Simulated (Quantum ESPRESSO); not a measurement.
# Structure of TmCo₂

TmCo₂, cubic, space group Fd3̄m (No. 227), with a = 6.906 Å. This is the relaxed structure, by PBEsol with D3(BJ) dispersion in Quantum ESPRESSO.

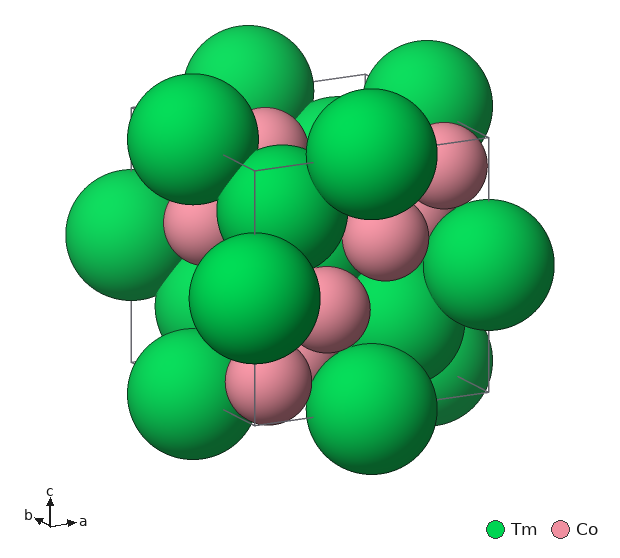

Balls are drawn so that nearest neighbours touch.

Around each Tm lie four Tm, at the corners of a regular tetrahedron, 2.99 Å away. Each Co has six Tm and six Co neighbours, six at 2.44 Å and six at 2.86 Å, at the corners of a distorted icosahedron.

The conventional cell holds 8 formula units in 329.3 Å³, which makes a density of 11.57 g/cm³.

The run (Quantum ESPRESSO's pw.x, cell relaxation, PBEsol+D3(BJ), spin-polarised, TmCo2, 6 atoms, k-mesh 6×6×6, cutoff 1306.1 eV) took 12 min on 4 MPI ranks of Arm Neoverse V1, shared host.

[This study's Quantum ESPRESSO runs used version 7.5.]
